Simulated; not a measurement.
# SiN+ (singlet): correlated methods under varied settings at distance Si1–N2 = 1.271 Å

What do other methods and options give for SiN+ (singlet) at this geometry, and how long do they take?

The runs use an electronic-structure code, Gaussian basis; the settings change from run to run.

24 further runs of the same task are left out: 2 for a known fault of the program, 18 that didn't finish, 4 set aside as unsound or not needed.

**1. The geometry**

The geometry derives from a PBE0/def2-TZVP stationary point (not a proven minimum). One bond is set to the value named and the two fragments are kept rigid.

2 atoms, charge 1, spin multiplicity 1.

Atoms are counted from 1 here; the program's logs count them from 0.

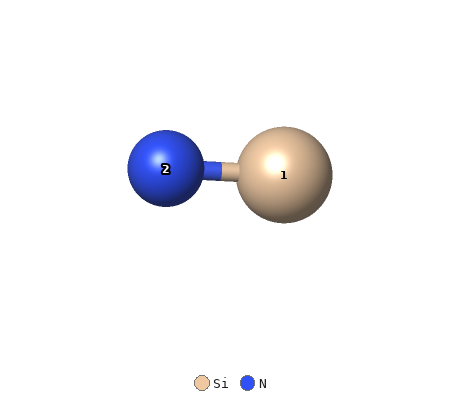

The geometry (silicon light orange, nitrogen blue); atoms are numbered from 1 in the order of the file.

**2. CCSD on RHF/def2-mTZVP**

The input, in.yaml:

```yaml
crystal:
  periodic: [false, false, false]
  atoms:
    - {symbol: Si, position_ang: [0.000000, 0.000000, 0.000000]}
    - {symbol: N, position_ang: [0.000000, 0.000000, 1.271000]}
basis:
  gaussian: {orbitals: def2-mTZVP}
total_charge: 1
magnetization: {spin_polarized: false}
correlation: {method: ccsd, electrons: outside_noble_gas}
```

On the command line:

```console
$ dft run in.yaml --threads 1 --pin off --events-out ev --progress --plain --max-ram 2393MiB
```

Log (excerpt; [...] marks lines left out):

```text
Functional definition: HF
  name "HF"
  cite "Fock, Z. Phys. 61, 126 (1930) doi:10.1007/BF01340294"
  parent pbe
[...]
336 factors; integrals over basis functions are off by at most 9.6e-4 eV
[...]
mean field -9325.77676711 eV, -342.7159749529 hartree, gradient 1.3e-6 eV, S^2 0.000000; 3 other end points of the search recorded, 0 dependent functions left out; unrestricted orbitals would lower it
[...]
determinant -9325.77676711 eV, -342.7159749529 hartree, with singles and doubles -9333.22466600 eV, -342.9896801887 hartree
determinant -9322.96147117 eV, -342.6125147354 hartree, with singles and doubles -9328.48797792 eV, -342.8156101123 hartree
[...]
unrestricted determinant -9327.63986925 eV, -342.7844426936 hartree, S^2 1.0455
6 core orbitals not correlated: weight in the atoms' cores, before any rotation towards them, 1.000 or more for the frozen orbitals, at most 0.000 for the correlated occupied ones
reference -9325.77676711 eV, -342.7159749529 hartree; 4, 4 occupied and 31, 31 virtual orbitals, 336 factors
second order -6.68303597 eV of doubles, -0.00000000 eV of singles
cycle   1  -7.42060608 eV  change   -7.9e-2 eV  update   2.5e-2
[...]
cycle  10  -7.44477458 eV  change    5.0e-6 eV  update   6.2e-6
WARN: the results are in doubt because among natural orbitals full CI differs from the method by -0.248 eV
Total energy: -9333.22154169 eV, -342.9895653724 hartree
In doubt: among natural orbitals full CI differs from the method by -0.248 eV
```

It took 1.4 s on 1 thread of Arm Neoverse V1, shared host.

From the report: correlation -7.4448 eV; T1 0.084; largest double amplitude 0.29. Mind the lines of doubt at the end of the log.

**3. BCCD(T) on RHF/aug-cc-pVDZ**

The input, in.yaml:

```yaml
crystal:
  periodic: [false, false, false]
  atoms:
    - {symbol: Si, position_ang: [0.000000, 0.000000, 0.000000]}
    - {symbol: N, position_ang: [0.000000, 0.000000, 1.271000]}
basis:
  gaussian: {orbitals: aug-cc-pVDZ}
total_charge: 1
magnetization: {spin_polarized: false}
correlation: {method: bccd_t, electrons: outside_noble_gas, diis_vectors: 1}
scf: {omitted_lower_state_checks: [cluster_reference]}
```

Same command.

Log (excerpt; [...] marks lines left out):

```text
Functional definition: HF
  name "HF"
  cite "Fock, Z. Phys. 61, 126 (1930) doi:10.1007/BF01340294"
  parent pbe
[...]
510 factors; integrals over basis functions are off by at most 3.9e-4 eV
[...]
mean field -9324.99590390 eV, -342.6872787590 hartree, gradient 1.8e-6 eV, S^2 0.000000; 2 other end points of the search recorded, 0 dependent functions left out; unrestricted orbitals would lower it
6 core orbitals not correlated: weight in the atoms' cores, before any rotation towards them, 1.000 or more for the frozen orbitals, at most 0.000 for the correlated occupied ones
reference -9324.99590390 eV, -342.6872787590 hartree; 4, 4 occupied and 40, 40 virtual orbitals, 510 factors
second order -6.67944446 eV of doubles, -0.00000000 eV of singles
cycle   1  -6.60139785 eV  change    7.8e-2 eV  update   1.8e-1
[...]
cycle  23  -7.32901285 eV  change   -2.4e-6 eV  update   3.3e-6
perturbative correction -0.60312323 eV, -0.0221643698 hartree
WARN: the results are in doubt because among natural orbitals full CI differs from the method by -0.085 eV
Total energy: -9332.92803998 eV, -342.9787793835 hartree
In doubt: among natural orbitals full CI differs from the method by -0.085 eV
Checks for a lower state left out: cluster_reference
```

Wall time 1.1 s (1 thread of Arm Neoverse V1, shared host).

From the report: correlation -7.9321 eV; largest double amplitude 0.30. Mind the lines of doubt at the end of the log.

**4. MP2 on RHF/cc-pVDZ**

The input, in.yaml:

```yaml
crystal:
  periodic: [false, false, false]
  atoms:
    - {symbol: Si, position_ang: [0.000000, 0.000000, 0.000000]}
    - {symbol: N, position_ang: [0.000000, 0.000000, 1.271000]}
basis:
  gaussian: {orbitals: cc-pVDZ}
total_charge: 1
magnetization: {spin_polarized: false}
correlation: {method: mp2, electrons: outside_noble_gas}
output: {forces: true}
```

Launched as before.

Log (excerpt; [...] marks lines left out):

```text
Functional definition: HF
  name "HF"
  cite "Fock, Z. Phys. 61, 126 (1930) doi:10.1007/BF01340294"
  parent pbe
[...]
321 factors; integrals over basis functions are off by at most 9.7e-4 eV
[...]
mean field -9324.95102635 eV, -342.6856295395 hartree, gradient 1.2e-6 eV, S^2 0.000000; 2 other end points of the search recorded, 0 dependent functions left out; unrestricted orbitals would lower it
unrestricted determinant -9326.01875087 eV, -342.7248676920 hartree, S^2 1.0771
6 core orbitals not correlated: weight in the atoms' cores, before any rotation towards them, 1.000 or more for the frozen orbitals, at most 0.000 for the correlated occupied ones
reference -9324.95102635 eV, -342.6856295395 hartree; 4, 4 occupied and 22, 22 virtual orbitals, 321 factors
second order -6.54184307 eV of doubles, -0.00000000 eV of singles
[...]
Total energy: -9331.49286942 eV, -342.9260378381 hartree
Atom 0 at     0.000000     0.000000     0.000000 Å, force    -0.000000     0.000000   -33.724550 eV/Å
Atom 1 at     0.000000     0.000000     1.271000 Å, force     0.000000    -0.000000    33.724550 eV/Å
Dipole moment:    -0.000000    -0.000000    -1.129737 e Å
```

Wall time 0.36 s (1 thread of Arm Neoverse V1, shared host).

**5. BCCD/cc-pVDZ**

in.yaml: that of step 4 with these lines changed.

```diff
@@ -8,4 +8,5 @@
 total_charge: 1
-magnetization: {spin_polarized: false}
-correlation: {method: mp2, electrons: outside_noble_gas}
+magnetization: {spin_polarized: true, initial_magnetization: 0}
+hamiltonian: {xc: {name: B3LYP}}
+correlation: {method: bccd, electrons: outside_noble_gas}
 output: {forces: true}
```

Same command.

Log (excerpt; [...] marks lines left out):

```text
Functional definition: B3LYP
  name "B3LYP"
  cite "Stephens, Devlin, Chabalowski & Frisch, J. Phys. Chem. 98, 11623 (1994) doi:10.1021/j100096a001"
  cite "Becke, Phys. Rev. A 38, 3098 (1988) doi:10.1103/PhysRevA.38.3098"
  cite "Lee, Yang & Parr, Phys. Rev. B 37, 785 (1988) doi:10.1103/PhysRevB.37.785"
  cite "Vosko, Wilk & Nusair, Can. J. Phys. 58, 1200 (1980) doi:10.1139/p80-159"
[...]
321 factors; integrals over basis functions are off by at most 9.7e-4 eV
[...]
mean field -9349.00242825 eV, -343.5695022566 hartree, gradient 6.9e-6 eV, S^2 0.508162; 7 other end points of the search recorded, 0 dependent functions left out
6 core orbitals not correlated: weight in the atoms' cores, before any rotation towards them, 1.000 or more for the frozen orbitals, at most 0.000 for the correlated occupied ones
reference -9325.84883376 eV, -342.7186233534 hartree; 4, 4 occupied and 22, 22 virtual orbitals, 321 factors
second order -5.97309951 eV of doubles, -0.36976722 eV of singles
cycle   1  -5.72738875 eV  change    6.3e-1 eV  update   1.3e-1
[...]
cycle  32  -6.23796272 eV  change   -6.0e-7 eV  update   1.6e-7
WARN: the results are in doubt because among natural orbitals full CI differs from the method by -0.261 eV
[...]
Total energy: -9332.08679648 eV, -342.9478642549 hartree
Atom 0 at     0.000000     0.000000     0.000000 Å, force     0.000000    -0.000000   -33.945902 eV/Å
Atom 1 at     0.000000     0.000000     1.271000 Å, force     0.000000     0.000000    33.945901 eV/Å
Dipole moment:    -0.000000    -0.000000    -0.716684 e Å
In doubt: among natural orbitals full CI differs from the method by -0.261 eV
```

Wall time 5.5 s (1 thread of Arm Neoverse V1, shared host).

From the report: ⟨S²⟩ of the determinant 0.508 (pure singlet: 0.00); correlation -6.2380 eV; largest double amplitude 0.30. The determinant is far from a pure spin state, so its energy mixes those of several spin states (harmless only where they are near-degenerate, as at dissociation). The program marks this result as in doubt; its last lines say why.

**6. BCCD on UHF/def2-SVP**

The input, in.yaml:

```yaml
crystal:
  periodic: [false, false, false]
  atoms:
    - {symbol: Si, position_ang: [0.000000, 0.000000, 0.000000]}
    - {symbol: N, position_ang: [0.000000, 0.000000, 1.271000]}
basis:
  gaussian: {orbitals: def2-SVP}
total_charge: 1
magnetization: {spin_polarized: true, initial_magnetization: 0}
correlation: {method: bccd, electrons: valence}
output: {forces: true}
```

Same command.

Log (excerpt; [...] marks lines left out):

```text
Functional definition: HF
  name "HF"
  cite "Fock, Z. Phys. 61, 126 (1930) doi:10.1007/BF01340294"
  parent pbe
[...]
306 factors; integrals over basis functions are off by at most 9.7e-4 eV
[...]
mean field -9323.12353453 eV, -342.6184704538 hartree, gradient 2.6e-6 eV, S^2 1.046028; 13 other end points of the search recorded, 0 dependent functions left out
determinant -9323.12353453 eV, -342.6184704538 hartree, with singles and doubles -9328.34010490 eV, -342.8101758790 hartree
determinant -9321.73167476 eV, -342.5673205507 hartree, with singles and doubles -9327.05612344 eV, -342.7629904305 hartree
determinant -9320.15754917 eV, -342.5094725024 hartree, with singles and doubles -9324.93460239 eV, -342.6850259703 hartree
6 core orbitals not correlated: weight in the atoms' cores, before any rotation towards them, 1.000 or more for the frozen orbitals, at most 0.000 for the correlated occupied ones
reference -9323.12353453 eV, -342.6184704538 hartree; 4, 4 occupied and 22, 22 virtual orbitals, 306 factors
second order -4.53288942 eV of doubles, -0.00000000 eV of singles
cycle   1  -5.18332282 eV  change    3.3e-2 eV  update   3.5e-2
[...]
cycle  28  -5.25254008 eV  change    7.5e-6 eV  update   9.7e-7
WARN: the results are in doubt because among natural orbitals full CI differs from the method by -0.273 eV
[...]
Total energy: -9328.37607461 eV, -342.8114977414 hartree
Atom 0 at     0.000000     0.000000     0.000000 Å, force    -0.000000    -0.000000   -33.627564 eV/Å
Atom 1 at     0.000000     0.000000     1.271000 Å, force     0.000000    -0.000000    33.627565 eV/Å
Dipole moment:    -0.000000     0.000000    -0.723770 e Å
In doubt: among natural orbitals full CI differs from the method by -0.273 eV
```

It took 3.4 s on 1 thread of Arm Neoverse V1, shared host.

From the report: ⟨S²⟩ of the determinant 1.046 (pure singlet: 0.00); correlation -5.2525 eV; largest double amplitude 0.30. The determinant is far from a pure spin state, so its energy mixes those of several spin states (harmless only where they are near-degenerate, as at dissociation). The program marks this result as in doubt; its last lines say why.

**7. BCCD on UHF/cc-pVDZ**

The input, in.yaml:

```yaml
crystal:
  periodic: [false, false, false]
  atoms:
    - {symbol: Si, position_ang: [0.000000, 0.000000, 0.000000]}
    - {symbol: N, position_ang: [0.000000, 0.000000, 1.271000]}
basis:
  gaussian: {orbitals: cc-pVDZ}
total_charge: 1
magnetization: {spin_polarized: true, initial_magnetization: 0}
correlation: {method: bccd, electrons: outside_noble_gas}
```

Same command.

Log (excerpt; [...] marks lines left out):

```text
Functional definition: HF
  name "HF"
  cite "Fock, Z. Phys. 61, 126 (1930) doi:10.1007/BF01340294"
  parent pbe
[...]
321 factors; integrals over basis functions are off by at most 9.7e-4 eV
[...]
mean field -9326.85054150 eV, -342.7554354339 hartree, gradient 1.6e-6 eV, S^2 1.052221; 13 other end points of the search recorded, 0 dependent functions left out
determinant -9326.85054150 eV, -342.7554354339 hartree, with singles and doubles -9332.07954983 eV, -342.9475979457 hartree
determinant -9326.01875089 eV, -342.7248676925 hartree, with singles and doubles -9331.92484471 eV, -342.9419126373 hartree
determinant -9325.60997453 eV, -342.7098454383 hartree, with singles and doubles -9330.89322125 eV, -342.9040011745 hartree
determinant -9324.08003634 eV, -342.6536212469 hartree, with singles and doubles -9328.80892460 eV, -342.8274046853 hartree
determinant -9326.85054150 eV, -342.7554354339 hartree, with singles and doubles -9332.21537997 eV, -342.9525896113 hartree
determinant -9326.01875089 eV, -342.7248676925 hartree, with singles and doubles -9332.29228223 eV, -342.9554157169 hartree
6 core orbitals not correlated: weight in the atoms' cores, before any rotation towards them, 1.000 or more for the frozen orbitals, at most 0.000 for the correlated occupied ones
reference -9326.85054150 eV, -342.7554354339 hartree; 4, 4 occupied and 22, 22 virtual orbitals, 321 factors
second order -4.51275313 eV of doubles, -0.00000000 eV of singles
cycle   1  -5.33468546 eV  change    3.0e-2 eV  update   7.7e-2
[...]
cycle  26  -5.28863088 eV  change   -7.5e-6 eV  update   2.7e-6
WARN: the results are in doubt because among natural orbitals full CI differs from the method by -0.276 eV
Total energy: -9332.13917238 eV, -342.9497890338 hartree
In doubt: among natural orbitals full CI differs from the method by -0.276 eV
```

It took 3 s on 1 thread of Arm Neoverse V1, shared host.

From the report: ⟨S²⟩ of the determinant 1.052 (pure singlet: 0.00); correlation -5.2886 eV; largest double amplitude 0.30. The determinant is far from a pure spin state, so its energy mixes those of several spin states (harmless only where they are near-degenerate, as at dissociation). Mind the lines of doubt at the end of the log.

**8. MP2 on RHF/cc-pVTZ**

The input, in.yaml:

```yaml
crystal:
  periodic: [false, false, false]
  atoms:
    - {symbol: Si, position_ang: [0.000000, 0.000000, 0.000000]}
    - {symbol: N, position_ang: [0.000000, 0.000000, 1.271000]}
basis:
  gaussian: {orbitals: cc-pVTZ}
total_charge: 1
magnetization: {spin_polarized: false}
correlation: {method: mp2, electrons: all}
output: {forces: true}
```

Same command.

Log (excerpt; [...] marks lines left out):

```text
Functional definition: HF
  name "HF"
  cite "Fock, Z. Phys. 61, 126 (1930) doi:10.1007/BF01340294"
  parent pbe
[...]
393 factors; integrals over basis functions are off by at most 7.8e-4 eV
[...]
mean field -9326.09617761 eV, -342.7277130723 hartree, gradient 2.0e-6 eV, S^2 0.000000; 2 other end points of the search recorded, 0 dependent functions left out; unrestricted orbitals would lower it
unrestricted determinant -9327.94842751 eV, -342.7957820006 hartree, S^2 1.0350
reference -9326.09617761 eV, -342.7277130723 hartree; 10, 10 occupied and 54, 54 virtual orbitals, 393 factors
second order -9.59756662 eV of doubles, -0.00000000 eV of singles
[...]
Total energy: -9335.69374423 eV, -343.0804171401 hartree
Atom 0 at     0.000000     0.000000     0.000000 Å, force     0.000000     0.000000   -31.977385 eV/Å
Atom 1 at     0.000000     0.000000     1.271000 Å, force    -0.000000    -0.000000    31.977385 eV/Å
Dipole moment:    -0.000000     0.000000    -1.128991 e Å
```

It took 0.93 s on 1 thread of Arm Neoverse V1, shared host.

**9. CCSDT on RHF/aug-cc-pVDZ**

The input, in.yaml:

```yaml
crystal:
  periodic: [false, false, false]
  atoms:
    - {symbol: Si, position_ang: [0.000000, 0.000000, 0.000000]}
    - {symbol: N, position_ang: [0.000000, 0.000000, 1.271000]}
basis:
  gaussian: {orbitals: aug-cc-pVDZ}
total_charge: 1
magnetization: {spin_polarized: false}
correlation: {method: ccsdt, electrons: outside_noble_gas}
accuracy: high
```

Same command.

Log (excerpt; [...] marks lines left out):

```text
Functional definition: HF
  name "HF"
  cite "Fock, Z. Phys. 61, 126 (1930) doi:10.1007/BF01340294"
  parent pbe
[...]
875 factors; integrals over basis functions are off by at most 3.3e-9 eV
[...]
mean field -9324.99602303 eV, -342.6872831371 hartree, gradient 2.4e-8 eV, S^2 0.000000; 3 other end points of the search recorded, 0 dependent functions left out; unrestricted orbitals would lower it
determinant -9324.99602303 eV, -342.6872831371 hartree, with singles and doubles -9332.44050117 eV, -342.9608626628 hartree
determinant -9322.31547795 eV, -342.5887749222 hartree, with singles and doubles -9327.73634353 eV, -342.7879880580 hartree
determinant -9324.99602303 eV, -342.6872831371 hartree, with singles and doubles -9332.42775475 eV, -342.9603942404 hartree
[...]
unrestricted determinant -9326.90134712 eV, -342.7573025060 hartree, S^2 1.0576
6 core orbitals not correlated: weight in the atoms' cores, before any rotation towards them, 1.000 or more for the frozen orbitals, at most 0.000 for the correlated occupied ones
reference -9324.99602303 eV, -342.6872831371 hartree; 4, 4 occupied and 40, 40 virtual orbitals, 875 factors
second order -6.67944702 eV of doubles, -0.00000000 eV of singles
cycle   1  -6.47962215 eV  change    2.0e-1 eV  update   1.9e-1
[...]
cycle  31  -7.94562589 eV  change  -7.9e-10 eV  update  3.2e-10
Total energy: -9332.94164892 eV, -342.9792795028 hartree
```

Run time: 9 s. Hardware: 1 thread of Arm Neoverse V1, shared host.

From the report: correlation -7.9456 eV; T1 0.080; largest double amplitude 0.36.

**10. CCSDT on UHF/cc-pVDZ**

The input, in.yaml:

```yaml
crystal:
  periodic: [false, false, false]
  atoms:
    - {symbol: Si, position_ang: [0.000000, 0.000000, 0.000000]}
    - {symbol: N, position_ang: [0.000000, 0.000000, 1.271000]}
basis:
  gaussian: {orbitals: cc-pVDZ}
total_charge: 1
magnetization: {spin_polarized: true, initial_magnetization: 0}
correlation: {method: ccsdt, electrons: valence}
output: {forces: true}
```

Launched as before.

Log (excerpt; [...] marks lines left out):

```text
Functional definition: HF
  name "HF"
  cite "Fock, Z. Phys. 61, 126 (1930) doi:10.1007/BF01340294"
  parent pbe
[...]
577 factors; integrals over basis functions are off by at most 1.3e-7 eV
[...]
mean field -9326.85071871 eV, -342.7554419463 hartree, gradient 1.6e-6 eV, S^2 1.052223; 13 other end points of the search recorded, 0 dependent functions left out
determinant -9326.85071871 eV, -342.7554419463 hartree, with singles and doubles -9332.07972449 eV, -342.9476043642 hartree
determinant -9326.01892781 eV, -342.7248741942 hartree, with singles and doubles -9331.92501912 eV, -342.9419190466 hartree
determinant -9325.61015334 eV, -342.7098520097 hartree, with singles and doubles -9330.89340744 eV, -342.9040080166 hartree
determinant -9324.08021563 eV, -342.6536278357 hartree, with singles and doubles -9328.80911748 eV, -342.8274117735 hartree
[...]
determinant -9326.01892781 eV, -342.7248741942 hartree, with singles and doubles -9332.29245728 eV, -342.9554221502 hartree
determinant -9324.95120002 eV, -342.6856359218 hartree, with singles and doubles -9332.24640797 eV, -342.9537298690 hartree
6 core orbitals not correlated: weight in the atoms' cores, before any rotation towards them, 1.000 or more for the frozen orbitals, at most 0.000 for the correlated occupied ones
reference -9326.85071871 eV, -342.7554419463 hartree; 4, 4 occupied and 22, 22 virtual orbitals, 577 factors
second order -4.51275212 eV of doubles, -0.00000000 eV of singles
cycle   1  -4.72980924 eV  change   -2.2e-1 eV  update   9.5e-2
[...]
cycle  32  -5.87388633 eV  change    5.6e-8 eV  update   8.0e-8
[...]
Total energy: -9332.72460504 eV, -342.9713032873 hartree
Atom 0 at     0.000000     0.000000     0.000000 Å, force     0.000000     0.000000   -34.378995 eV/Å
Atom 1 at     0.000000     0.000000     1.271000 Å, force    -0.000000    -0.000000    34.378995 eV/Å
Dipole moment:    -0.000000    -0.000000    -0.687175 e Å
```

Run time: 21 s. Hardware: 1 thread of Arm Neoverse V1, shared host; peak memory 0.25 GiB.

From the report: ⟨S²⟩ of the determinant 1.052 (pure singlet: 0.00); correlation -5.8739 eV; T1 0.127; largest double amplitude 0.47. The determinant is far from a pure spin state, so its energy mixes those of several spin states (harmless only where they are near-degenerate, as at dissociation).

**11. The runs in one table**

 † marks a result that the program doubts.

```tsv
level	correlated	functions	energy (eV)	time
CCSD on RHF/def2-mTZVP †	outside noble gas	41	-9333.2215	1.4 s
BCCD(T) on RHF/aug-cc-pVDZ †	outside noble gas	50	-9332.9280	1.1 s
MP2 on RHF/cc-pVDZ	outside noble gas	32	-9331.4929	0.36 s
BCCD/cc-pVDZ (on B3LYP orbitals) †	outside noble gas	32	-9332.0868	5.5 s
BCCD on UHF/def2-SVP †	valence	32	-9328.3761	3.4 s
BCCD on UHF/cc-pVDZ †	outside noble gas	32	-9332.1392	3 s
MP2 on RHF/cc-pVTZ	all	64	-9335.6937	0.93 s
CCSDT on RHF/aug-cc-pVDZ	outside noble gas	50	-9332.9416	9 s
CCSDT on UHF/cc-pVDZ	valence	32	-9332.7246	21 s
```

**12. Summary of results**

| quantity | value |
| --- | --- |
| runs | 9 |
| quickest | MP2 on RHF/cc-pVDZ, 0.36 s |
| slowest | CCSDT on UHF/cc-pVDZ, 21 s |

In words: Total energies in different bases, with other cores or another treatment of relativity can't be set against each other. CCSDT on UHF/cc-pVDZ took 57 times as long as MP2 on RHF/cc-pVDZ; the jobs differ in more than the method.
